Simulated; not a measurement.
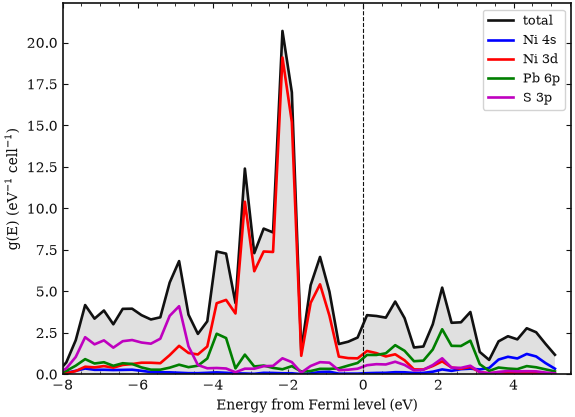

Simulated data, not a measurement (program: the program).

Density of states. Energies are counted from the Fermi level. The partial curves are projected on Löwdin-orthogonalised atomic shells.

Input of the run:

```
crystal:
  lattice:
    - [5.50898802, 0.0, 0.0]
    - [2.75449401, 4.7709259, 0.0]
    - [2.75449401, 1.59030534, 4.49806501]
  atoms:
    - { symbol: Pb, position: [0.0, 0.0, 0.0] }
    - { symbol: Pb, position: [0.5, 0.5, 0.5] }
    - { symbol: Ni, position: [0.5, 0.0, 0.0] }
    - { symbol: Ni, position: [0.0, 0.5, 0.0] }
    - { symbol: Ni, position: [0.0, 0.0, 0.5] }
    - { symbol: S, position: [0.285, 0.285, 0.285] }
    - { symbol: S, position: [0.715, 0.715, 0.715] }
  symmetry: { tolerance: 0.0003 }
kpoints:
  mp_grid: { grid: [8, 8, 8], shift: [0, 0, 0] }
magnetization:
  spin_polarized: false
scf:
  occupations: { method: fermi_dirac }
  lower_state_search: "off"
  max_iter: 200
hamiltonian:
  pseudopotentials: { kind: paw }
  xc: r2scan
total_charge: -2
basis:
  ecutwfc: 500
  fft_grid_basis: typed
output:
  forces: true
  stress: true
  eigenvalues: true
  bader: true
  populations: true
  elf: true
  write_potential: true
  volumetric_format: npy
  dos:
    e_range: [-12, 8]
    de: 0.05
    projected: { site_lists: { Ni: [Ni], Pb: [Pb], S: [S] } }
checkpoint:
  read: saved_state
```

Question: What is the density of states at the Fermi level?

Answer: It is a metal. The density of states at the Fermi level is about 2.9 per eV and cell (mean within 0.25 eV), or 0.41 per atom.

Question: Where is the tallest peak in the window, and which states make it?

Answer: The tallest peak in the window is at −2.2 eV; by projected weight it is Ni 3d almost alone.

Question: What carries the states at the Fermi level?

Answer: By projected weight, the states within 0.3 eV of the Fermi level are Ni 3d (45 %), Pb 6p (35 %) and S 3p (15 %).

Question: Where is the centre of the Ni 3d band?

Answer: Over the range shown, the centre of the Ni 3d weight lies 2.3 eV below the Fermi level, and about 90 % of the shell is filled.

The run has no spin polarisation, so a magnetic state may lie lower. The atoms aren't at rest in this cell (largest force 1.0 eV/Å), so the relaxed material can differ. The cell carries a charge of -2 e on a uniform background. Spin-orbit coupling is left out, which matters for Pb.

Cost: the run behind this (7 atoms in its input) took 1.8 min on one thread (processor not recorded). The program was a development build.
